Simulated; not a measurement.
# AlSiH (triplet): PBE, BLYP, r2SCAN, B97M-V, PBE0, B3LYP over vertical spin and charge gaps, def2-QZVPP

Aim: run AlSiH (triplet) with these functionals over vertical spin and charge gaps, and hold them against the top wave-function level at the same points.

Computed with an electronic-structure code, Gaussian basis. Level: def2-QZVPP, all electrons in the functionals.

The runs, in order: PBE, BLYP, r2SCAN, B97M-V, PBE0, B3LYP, at charge 0, triplet; charge 0, singlet; charge 0, quintet; charge 1, doublet; charge 1, quartet.

2 further runs of the same task are left out: 2 set aside as unsound or not needed.

### Step 1. The system

The geometry is a PBE0/def2-TZVP stationary point (not a proven minimum).

3 atoms, charge 0, spin multiplicity 3.

Atoms are counted from 1 here; the program's logs count them from 0.

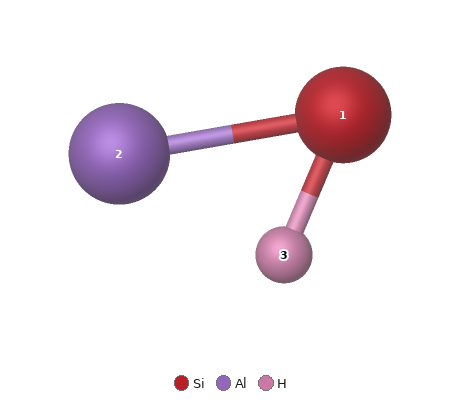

The geometry (silicon red, aluminium purple, hydrogen pink); atoms are numbered from 1 in the order of the file.

As a file:

```
Si    0.0000   -0.0360    1.1654
Al    0.0000   -0.0118   -1.2249
H     0.0000    1.3177    0.3154
```

No dispersion term is added; B97M-V holds VV10 nonlocal correlation. B3LYP takes the VWN-RPA correlation.

The geometry shown and the zero of energy belong to the point charge 0, triplet. The yardstick, UCCSD(T), and other wave-function levels (R restricted, U unrestricted, valence and pair active spaces) come from earlier runs.

### Step 2. PBE, charge 0, triplet

File in.yaml:

```yaml
crystal:
  periodic: [false, false, false]
  atoms:
    - {symbol: Si, position_ang: [0.000000, -0.035961, 1.165412]}
    - {symbol: Al, position_ang: [0.000000, -0.011793, -1.224879]}
    - {symbol: H, position_ang: [0.000000, 1.317723, 0.315431]}
basis:
  gaussian: {orbitals: "def2-QZVPP.json"}
magnetization: {spin_polarized: true, initial_magnetization: 2}
hamiltonian: {xc: {name: PBE}}
output: {orbitals: {seedname: orbitals}}
```

Launch:

```bash
$ dft run in.yaml --threads 1 --pin off --events-out ev --progress --plain --max-ram 2393MiB
```

What it wrote, shortened:

```text
Functional definition: PBE
  name "PBE"
  cite "Perdew, Burke & Ernzerhof, Phys. Rev. Lett. 77, 3865 (1996) doi:10.1103/PhysRevLett.77.3865"
  parent pbe
[...]
765 factors; their error is unknown
[...]
mean field -14481.39964158 eV, -532.1816209829 hartree, gradient 6.3e-5 eV, S^2 2.009259; 0 other end points of the search recorded, 0 dependent functions left out
reference -14481.39968076 eV, -532.1816224225 hartree; 15, 13 occupied and 155, 157 virtual orbitals, 765 factors
Total energy: -14481.39968076 eV, -532.1816224225 hartree
```

Wall time 4.5 s (1 thread of Arm Neoverse V1, shared host).

From the report: ⟨S²⟩ of the determinant 2.009 (pure triplet: 2.00).

### Step 3. PBE, charge 0, singlet

Changes to in.yaml since step 2:

```diff
@@ -8,3 +8,3 @@
   gaussian: {orbitals: "def2-QZVPP.json"}
-magnetization: {spin_polarized: true, initial_magnetization: 2}
+magnetization: {spin_polarized: true, initial_magnetization: 0}
 hamiltonian: {xc: {name: PBE}}
```

Launched as before.

What it wrote, shortened:

```text
Functional definition: PBE
  name "PBE"
  cite "Perdew, Burke & Ernzerhof, Phys. Rev. Lett. 77, 3865 (1996) doi:10.1103/PhysRevLett.77.3865"
  parent pbe
[...]
765 factors; their error is unknown
[...]
mean field -14481.25284947 eV, -532.1762264723 hartree, gradient 3.2e-6 eV, S^2 1.017223; 11 other end points of the search recorded, 0 dependent functions left out
reference -14481.25288682 eV, -532.1762278449 hartree; 14, 14 occupied and 156, 156 virtual orbitals, 765 factors
Total energy: -14481.25288682 eV, -532.1762278449 hartree
```

It took 30 s on 1 thread of Arm Neoverse V1, shared host; peak memory 0.39 GiB.

From the report: ⟨S²⟩ of the determinant 1.017 (pure singlet: 0.00). The determinant is far from a pure spin state, so its energy mixes those of several spin states (harmless only where they are near-degenerate, as at dissociation).

From charge 0, triplet: +3.4 kcal/mol.

### Step 4. PBE, charge 0, quintet

Changes to in.yaml since step 3:

```diff
@@ -8,3 +8,3 @@
   gaussian: {orbitals: "def2-QZVPP.json"}
-magnetization: {spin_polarized: true, initial_magnetization: 0}
+magnetization: {spin_polarized: true, initial_magnetization: 4}
 hamiltonian: {xc: {name: PBE}}
```

Launched as before.

What it wrote, shortened:

```text
Functional definition: PBE
  name "PBE"
  cite "Perdew, Burke & Ernzerhof, Phys. Rev. Lett. 77, 3865 (1996) doi:10.1103/PhysRevLett.77.3865"
  parent pbe
[...]
765 factors; their error is unknown
[...]
mean field -14477.53893771 eV, -532.0397427325 hartree, gradient 7.0e-6 eV, S^2 6.004113; 8 other end points of the search recorded, 0 dependent functions left out
reference -14477.53898105 eV, -532.0397443251 hartree; 16, 12 occupied and 154, 158 virtual orbitals, 765 factors
Total energy: -14477.53898105 eV, -532.0397443251 hartree
```

Run time: 22 s. Hardware: 1 thread of Arm Neoverse V1, shared host; peak memory 0.38 GiB.

From the report: ⟨S²⟩ of the determinant 6.004 (pure quintet: 6.00).

From charge 0, triplet: +89.0 kcal/mol.

### Step 5. PBE, charge 1, doublet

Changes to in.yaml since step 4:

```diff
@@ -8,3 +8,4 @@
   gaussian: {orbitals: "def2-QZVPP.json"}
-magnetization: {spin_polarized: true, initial_magnetization: 4}
+total_charge: 1
+magnetization: {spin_polarized: true, initial_magnetization: 1}
 hamiltonian: {xc: {name: PBE}}
```

Same command.

What it wrote, shortened:

```text
Functional definition: PBE
  name "PBE"
  cite "Perdew, Burke & Ernzerhof, Phys. Rev. Lett. 77, 3865 (1996) doi:10.1103/PhysRevLett.77.3865"
  parent pbe
[...]
765 factors; their error is unknown
[...]
mean field -14473.79382932 eV, -531.9021125377 hartree, gradient 9.7e-6 eV, S^2 0.758878; 6 other end points of the search recorded, 0 dependent functions left out
reference -14473.79387148 eV, -531.9021140871 hartree; 14, 13 occupied and 156, 157 virtual orbitals, 765 factors
Total energy: -14473.79387148 eV, -531.9021140871 hartree
```

Run time: 12 s. Hardware: 1 thread of Arm Neoverse V1, shared host; peak memory 0.3 GiB.

From the report: ⟨S²⟩ of the determinant 0.759 (pure doublet: 0.75).

From charge 0, triplet: +175.4 kcal/mol.

### Step 6. PBE, charge 1, quartet

Changes to in.yaml since step 5:

```diff
@@ -9,3 +9,3 @@
 total_charge: 1
-magnetization: {spin_polarized: true, initial_magnetization: 1}
+magnetization: {spin_polarized: true, initial_magnetization: 3}
 hamiltonian: {xc: {name: PBE}}
```

Same command.

What it wrote, shortened:

```text
Functional definition: PBE
  name "PBE"
  cite "Perdew, Burke & Ernzerhof, Phys. Rev. Lett. 77, 3865 (1996) doi:10.1103/PhysRevLett.77.3865"
  parent pbe
[...]
765 factors; their error is unknown
[...]
mean field -14471.84275489 eV, -531.8304118750 hartree, gradient 7.3e-6 eV, S^2 3.756619; 3 other end points of the search recorded, 0 dependent functions left out
reference -14471.84280065 eV, -531.8304135565 hartree; 15, 12 occupied and 155, 158 virtual orbitals, 765 factors
Total energy: -14471.84280065 eV, -531.8304135565 hartree
```

Run time: 9.5 s. Hardware: 1 thread of Arm Neoverse V1, shared host; peak memory 0.29 GiB.

From the report: ⟨S²⟩ of the determinant 3.757 (pure quartet: 3.75).

From charge 0, triplet: +220.4 kcal/mol.

### Step 7. BLYP, charge 0, triplet

Changes to in.yaml since step 6:

```diff
@@ -8,5 +8,3 @@
   gaussian: {orbitals: "def2-QZVPP.json"}
-total_charge: 1
-magnetization: {spin_polarized: true, initial_magnetization: 3}
-hamiltonian: {xc: {name: PBE}}
-output: {orbitals: {seedname: orbitals}}
+magnetization: {spin_polarized: true, initial_magnetization: 2}
+hamiltonian: {xc: {name: BLYP}}
```

Same command.

What it wrote, shortened:

```text
Functional definition: BLYP
  name "BLYP"
  cite "Becke, Phys. Rev. A 38, 3098 (1988) doi:10.1103/PhysRevA.38.3098"
  cite "Lee, Yang & Parr, Phys. Rev. B 37, 785 (1988) doi:10.1103/PhysRevB.37.785"
[...]
765 factors; their error is unknown
[...]
mean field -14489.29557377 eV, -532.4717911387 hartree, gradient 1.1e-5 eV, S^2 2.006295; 0 other end points of the search recorded, 0 dependent functions left out
reference -14489.29583194 eV, -532.4718006263 hartree; 15, 13 occupied and 155, 157 virtual orbitals, 765 factors
Total energy: -14489.29583194 eV, -532.4718006263 hartree
```

Wall time 4.2 s (1 thread of Arm Neoverse V1, shared host).

From the report: ⟨S²⟩ of the determinant 2.006 (pure triplet: 2.00).

### Step 8. BLYP, charge 0, singlet

Changes to in.yaml since step 7:

```diff
@@ -8,3 +8,3 @@
   gaussian: {orbitals: "def2-QZVPP.json"}
-magnetization: {spin_polarized: true, initial_magnetization: 2}
+magnetization: {spin_polarized: true, initial_magnetization: 0}
 hamiltonian: {xc: {name: BLYP}}
```

The command is unchanged.

What it wrote, shortened:

```text
Functional definition: BLYP
  name "BLYP"
  cite "Becke, Phys. Rev. A 38, 3098 (1988) doi:10.1103/PhysRevA.38.3098"
  cite "Lee, Yang & Parr, Phys. Rev. B 37, 785 (1988) doi:10.1103/PhysRevB.37.785"
[...]
765 factors; their error is unknown
[...]
mean field -14489.17741117 eV, -532.4674487433 hartree, gradient 9.9e-6 eV, S^2 1.012049; 11 other end points of the search recorded, 0 dependent functions left out
reference -14489.17766764 eV, -532.4674581683 hartree; 14, 14 occupied and 156, 156 virtual orbitals, 765 factors
Total energy: -14489.17766764 eV, -532.4674581683 hartree
```

It took 35 s on 1 thread of Arm Neoverse V1, shared host; peak memory 0.38 GiB.

From the report: ⟨S²⟩ of the determinant 1.012 (pure singlet: 0.00). The determinant is far from a pure spin state, so its energy mixes those of several spin states (harmless only where they are near-degenerate, as at dissociation).

From charge 0, triplet: +2.7 kcal/mol.

### Step 9. BLYP, charge 0, quintet

Changes to in.yaml since step 8:

```diff
@@ -8,3 +8,3 @@
   gaussian: {orbitals: "def2-QZVPP.json"}
-magnetization: {spin_polarized: true, initial_magnetization: 0}
+magnetization: {spin_polarized: true, initial_magnetization: 4}
 hamiltonian: {xc: {name: BLYP}}
```

Same command.

What it wrote, shortened:

```text
Functional definition: BLYP
  name "BLYP"
  cite "Becke, Phys. Rev. A 38, 3098 (1988) doi:10.1103/PhysRevA.38.3098"
  cite "Lee, Yang & Parr, Phys. Rev. B 37, 785 (1988) doi:10.1103/PhysRevB.37.785"
[...]
765 factors; their error is unknown
[...]
mean field -14485.14741936 eV, -532.3193492757 hartree, gradient 6.9e-6 eV, S^2 6.003232; 8 other end points of the search recorded, 0 dependent functions left out
reference -14485.14768100 eV, -532.3193588911 hartree; 16, 12 occupied and 154, 158 virtual orbitals, 765 factors
Total energy: -14485.14768100 eV, -532.3193588911 hartree
```

It took 26 s on 1 thread of Arm Neoverse V1, shared host; peak memory 0.38 GiB.

From the report: ⟨S²⟩ of the determinant 6.003 (pure quintet: 6.00).

From charge 0, triplet: +95.7 kcal/mol.

### Step 10. BLYP, charge 1, doublet

Changes to in.yaml since step 9:

```diff
@@ -8,3 +8,4 @@
   gaussian: {orbitals: "def2-QZVPP.json"}
-magnetization: {spin_polarized: true, initial_magnetization: 4}
+total_charge: 1
+magnetization: {spin_polarized: true, initial_magnetization: 1}
 hamiltonian: {xc: {name: BLYP}}
```

Same command.

What it wrote, shortened:

```text
Functional definition: BLYP
  name "BLYP"
  cite "Becke, Phys. Rev. A 38, 3098 (1988) doi:10.1103/PhysRevA.38.3098"
  cite "Lee, Yang & Parr, Phys. Rev. B 37, 785 (1988) doi:10.1103/PhysRevB.37.785"
[...]
765 factors; their error is unknown
[...]
mean field -14481.92349818 eV, -532.2008723577 hartree, gradient 6.9e-6 eV, S^2 0.755141; 4 other end points of the search recorded, 0 dependent functions left out
reference -14481.92377779 eV, -532.2008826331 hartree; 14, 13 occupied and 156, 157 virtual orbitals, 765 factors
Total energy: -14481.92377779 eV, -532.2008826331 hartree
```

It took 18 s on 1 thread of Arm Neoverse V1, shared host; peak memory 0.34 GiB.

From the report: ⟨S²⟩ of the determinant 0.755 (pure doublet: 0.75).

From charge 0, triplet: +170.0 kcal/mol.

### Step 11. BLYP, charge 1, quartet

Changes to in.yaml since step 10:

```diff
@@ -9,3 +9,3 @@
 total_charge: 1
-magnetization: {spin_polarized: true, initial_magnetization: 1}
+magnetization: {spin_polarized: true, initial_magnetization: 3}
 hamiltonian: {xc: {name: BLYP}}
```

Launched as before.

What it wrote, shortened:

```text
Functional definition: BLYP
  name "BLYP"
  cite "Becke, Phys. Rev. A 38, 3098 (1988) doi:10.1103/PhysRevA.38.3098"
  cite "Lee, Yang & Parr, Phys. Rev. B 37, 785 (1988) doi:10.1103/PhysRevB.37.785"
[...]
765 factors; their error is unknown
[...]
mean field -14479.78232134 eV, -532.1221855601 hartree, gradient 6.4e-6 eV, S^2 3.755358; 3 other end points of the search recorded, 0 dependent functions left out
reference -14479.78260155 eV, -532.1221958576 hartree; 15, 12 occupied and 155, 158 virtual orbitals, 765 factors
Total energy: -14479.78260155 eV, -532.1221958576 hartree
```

Run time: 11 s. Hardware: 1 thread of Arm Neoverse V1, shared host; peak memory 0.29 GiB.

From the report: ⟨S²⟩ of the determinant 3.755 (pure quartet: 3.75).

From charge 0, triplet: +219.4 kcal/mol.

### Step 12. r2SCAN, charge 0, triplet

Changes to in.yaml since step 11:

```diff
@@ -8,4 +8,3 @@
   gaussian: {orbitals: "def2-QZVPP.json"}
-total_charge: 1
-magnetization: {spin_polarized: true, initial_magnetization: 3}
-hamiltonian: {xc: {name: BLYP}}
+magnetization: {spin_polarized: true, initial_magnetization: 2}
+hamiltonian: {xc: {name: r2SCAN}}
```

The command is unchanged.

What it wrote, shortened:

```text
Functional definition: r2SCAN
  name "r2SCAN"
  cite "Furness, Kaplan, Ning, Perdew & Sun, J. Phys. Chem. Lett. 11, 8208 (2020) doi:10.1021/acs.jpclett.0c02405"
  cite "Furness, Kaplan, Ning, Perdew & Sun, J. Phys. Chem. Lett. 11, 9248 (2020) doi:10.1021/acs.jpclett.0c03077"
  parent r2scan
[...]
765 factors; their error is unknown
[...]
mean field -14487.45827547 eV, -532.4042716716 hartree, gradient 3.9e-5 eV, S^2 2.022052; 0 other end points of the search recorded, 0 dependent functions left out
reference -14487.45829492 eV, -532.4042723865 hartree; 15, 13 occupied and 155, 157 virtual orbitals, 765 factors
Total energy: -14487.45829492 eV, -532.4042723865 hartree
```

Wall time 10 s (1 thread of Arm Neoverse V1, shared host).

From the report: ⟨S²⟩ of the determinant 2.022 (pure triplet: 2.00).

### Step 13. r2SCAN, charge 0, singlet

Changes to in.yaml since step 12:

```diff
@@ -8,3 +8,3 @@
   gaussian: {orbitals: "def2-QZVPP.json"}
-magnetization: {spin_polarized: true, initial_magnetization: 2}
+magnetization: {spin_polarized: true, initial_magnetization: 0}
 hamiltonian: {xc: {name: r2SCAN}}
```

Same command.

What it wrote, shortened:

```text
Functional definition: r2SCAN
  name "r2SCAN"
  cite "Furness, Kaplan, Ning, Perdew & Sun, J. Phys. Chem. Lett. 11, 8208 (2020) doi:10.1021/acs.jpclett.0c02405"
  cite "Furness, Kaplan, Ning, Perdew & Sun, J. Phys. Chem. Lett. 11, 9248 (2020) doi:10.1021/acs.jpclett.0c03077"
  parent r2scan
[...]
765 factors; their error is unknown
[...]
mean field -14487.37089783 eV, -532.4010606026 hartree, gradient 7.0e-6 eV, S^2 1.038832; 9 other end points of the search recorded, 0 dependent functions left out
reference -14487.37091756 eV, -532.4010613276 hartree; 14, 14 occupied and 156, 156 virtual orbitals, 765 factors
Total energy: -14487.37091756 eV, -532.4010613276 hartree
```

It took 85 s on 1 thread of Arm Neoverse V1, shared host; peak memory 0.41 GiB.

From the report: ⟨S²⟩ of the determinant 1.039 (pure singlet: 0.00). The determinant is far from a pure spin state, so its energy mixes those of several spin states (harmless only where they are near-degenerate, as at dissociation).

From charge 0, triplet: +2.0 kcal/mol.

### Step 14. r2SCAN, charge 0, quintet

Changes to in.yaml since step 13:

```diff
@@ -8,3 +8,3 @@
   gaussian: {orbitals: "def2-QZVPP.json"}
-magnetization: {spin_polarized: true, initial_magnetization: 0}
+magnetization: {spin_polarized: true, initial_magnetization: 4}
 hamiltonian: {xc: {name: r2SCAN}}
```

Same command.

What it wrote, shortened:

```text
Functional definition: r2SCAN
  name "r2SCAN"
  cite "Furness, Kaplan, Ning, Perdew & Sun, J. Phys. Chem. Lett. 11, 8208 (2020) doi:10.1021/acs.jpclett.0c02405"
  cite "Furness, Kaplan, Ning, Perdew & Sun, J. Phys. Chem. Lett. 11, 9248 (2020) doi:10.1021/acs.jpclett.0c03077"
  parent r2scan
[...]
765 factors; their error is unknown
[...]
mean field -14483.87427071 eV, -532.2725619259 hartree, gradient 2.9e-6 eV, S^2 6.009956; 8 other end points of the search recorded, 0 dependent functions left out
reference -14483.87429230 eV, -532.2725627196 hartree; 16, 12 occupied and 154, 158 virtual orbitals, 765 factors
Total energy: -14483.87429230 eV, -532.2725627196 hartree
```

It took 59 s on 1 thread of Arm Neoverse V1, shared host; peak memory 0.41 GiB.

From the report: ⟨S²⟩ of the determinant 6.010 (pure quintet: 6.00).

From charge 0, triplet: +82.6 kcal/mol.

### Step 15. r2SCAN, charge 1, doublet

Changes to in.yaml since step 14:

```diff
@@ -8,3 +8,4 @@
   gaussian: {orbitals: "def2-QZVPP.json"}
-magnetization: {spin_polarized: true, initial_magnetization: 4}
+total_charge: 1
+magnetization: {spin_polarized: true, initial_magnetization: 1}
 hamiltonian: {xc: {name: r2SCAN}}
```

Launched as before.

What it wrote, shortened:

```text
Functional definition: r2SCAN
  name "r2SCAN"
  cite "Furness, Kaplan, Ning, Perdew & Sun, J. Phys. Chem. Lett. 11, 8208 (2020) doi:10.1021/acs.jpclett.0c02405"
  cite "Furness, Kaplan, Ning, Perdew & Sun, J. Phys. Chem. Lett. 11, 9248 (2020) doi:10.1021/acs.jpclett.0c03077"
  parent r2scan
[...]
765 factors; their error is unknown
[...]
mean field -14479.72157937 eV, -532.1199533339 hartree, gradient 7.9e-6 eV, S^2 0.766793; 8 other end points of the search recorded, 0 dependent functions left out
reference -14479.72159650 eV, -532.1199539635 hartree; 14, 13 occupied and 156, 157 virtual orbitals, 765 factors
Total energy: -14479.72159650 eV, -532.1199539635 hartree
```

Run time: 35 s. Hardware: 1 thread of Arm Neoverse V1, shared host; peak memory 0.38 GiB.

From the report: ⟨S²⟩ of the determinant 0.767 (pure doublet: 0.75).

From charge 0, triplet: +178.4 kcal/mol.

### Step 16. r2SCAN, charge 1, quartet

Changes to in.yaml since step 15:

```diff
@@ -9,3 +9,3 @@
 total_charge: 1
-magnetization: {spin_polarized: true, initial_magnetization: 1}
+magnetization: {spin_polarized: true, initial_magnetization: 3}
 hamiltonian: {xc: {name: r2SCAN}}
```

Launched as before.

What it wrote, shortened:

```text
Functional definition: r2SCAN
  name "r2SCAN"
  cite "Furness, Kaplan, Ning, Perdew & Sun, J. Phys. Chem. Lett. 11, 8208 (2020) doi:10.1021/acs.jpclett.0c02405"
  cite "Furness, Kaplan, Ning, Perdew & Sun, J. Phys. Chem. Lett. 11, 9248 (2020) doi:10.1021/acs.jpclett.0c03077"
  parent r2scan
[...]
765 factors; their error is unknown
[...]
mean field -14478.07997829 eV, -532.0596256069 hartree, gradient 1.4e-5 eV, S^2 3.769696; 3 other end points of the search recorded, 0 dependent functions left out
reference -14478.07999605 eV, -532.0596262598 hartree; 15, 12 occupied and 155, 158 virtual orbitals, 765 factors
Total energy: -14478.07999605 eV, -532.0596262598 hartree
```

Wall time 33 s (1 thread of Arm Neoverse V1, shared host); peak memory 0.35 GiB.

From the report: ⟨S²⟩ of the determinant 3.770 (pure quartet: 3.75).

From charge 0, triplet: +216.3 kcal/mol.

### Step 17. B97M-V, charge 0, triplet

Changes to in.yaml since step 16:

```diff
@@ -8,4 +8,3 @@
   gaussian: {orbitals: "def2-QZVPP.json"}
-total_charge: 1
-magnetization: {spin_polarized: true, initial_magnetization: 3}
-hamiltonian: {xc: {name: r2SCAN}}
+magnetization: {spin_polarized: true, initial_magnetization: 2}
+hamiltonian: {xc: {name: B97M-V}}
```

The command is unchanged.

What it wrote, shortened:

```text
Functional definition: B97M-V
  name "B97M-V"
  cite "Mardirossian & Head-Gordon, J. Chem. Phys. 142, 074111 (2015) doi:10.1063/1.4907719"
  cite "Becke, J. Chem. Phys. 107, 8554 (1997) doi:10.1063/1.475007"
  cite "Vydrov & Van Voorhis, J. Chem. Phys. 133, 244103 (2010) doi:10.1063/1.3521275"
  # Of w^i u^j: cxij and so on, Table III.
[...]
  gx(w, u) = cx00 + cx01*u + cx02*u^2 + (cx10 + cx11*u)*w
[...]
  gos(w, u) = cos00 + cos01*u + cos03*u^3 + cos10*w + cos32*w^3*u^2
[...]
      + integral(e_c_pw_mod_opposite_spin*gos(b97_w_opposite, b97_u_opposite)) + vv10(b, c)
765 factors; their error is unknown
[...]
mean field -14485.34204937 eV, -532.3265017967 hartree, gradient 4.8e-5 eV, S^2 2.013475; 0 other end points of the search recorded, 0 dependent functions left out
reference -14485.34210612 eV, -532.3265038823 hartree; 15, 13 occupied and 155, 157 virtual orbitals, 765 factors
Total energy: -14485.34210612 eV, -532.3265038823 hartree
```

Wall time 17 s (1 thread of Arm Neoverse V1, shared host); peak memory 0.29 GiB.

From the report: ⟨S²⟩ of the determinant 2.013 (pure triplet: 2.00).

### Step 18. B97M-V, charge 0, singlet

Changes to in.yaml since step 17:

```diff
@@ -8,3 +8,3 @@
   gaussian: {orbitals: "def2-QZVPP.json"}
-magnetization: {spin_polarized: true, initial_magnetization: 2}
+magnetization: {spin_polarized: true, initial_magnetization: 0}
 hamiltonian: {xc: {name: B97M-V}}
```

The command is unchanged.

What it wrote, shortened:

```text
Functional definition: B97M-V
  name "B97M-V"
  cite "Mardirossian & Head-Gordon, J. Chem. Phys. 142, 074111 (2015) doi:10.1063/1.4907719"
  cite "Becke, J. Chem. Phys. 107, 8554 (1997) doi:10.1063/1.475007"
  cite "Vydrov & Van Voorhis, J. Chem. Phys. 133, 244103 (2010) doi:10.1063/1.3521275"
  # Of w^i u^j: cxij and so on, Table III.
[...]
  gx(w, u) = cx00 + cx01*u + cx02*u^2 + (cx10 + cx11*u)*w
[...]
  gos(w, u) = cos00 + cos01*u + cos03*u^3 + cos10*w + cos32*w^3*u^2
[...]
      + integral(e_c_pw_mod_opposite_spin*gos(b97_w_opposite, b97_u_opposite)) + vv10(b, c)
765 factors; their error is unknown
[...]
mean field -14485.16884388 eV, -532.3201366125 hartree, gradient 6.5e-6 eV, S^2 1.015366; 11 other end points of the search recorded, 0 dependent functions left out
reference -14485.16889861 eV, -532.3201386237 hartree; 14, 14 occupied and 156, 156 virtual orbitals, 765 factors
Total energy: -14485.16889861 eV, -532.3201386237 hartree
```

It took 2 min on 1 thread of Arm Neoverse V1, shared host; peak memory 0.51 GiB.

From the report: ⟨S²⟩ of the determinant 1.015 (pure singlet: 0.00). The determinant is far from a pure spin state, so its energy mixes those of several spin states (harmless only where they are near-degenerate, as at dissociation).

From charge 0, triplet: +4.0 kcal/mol.

[end of part 1 of 2]
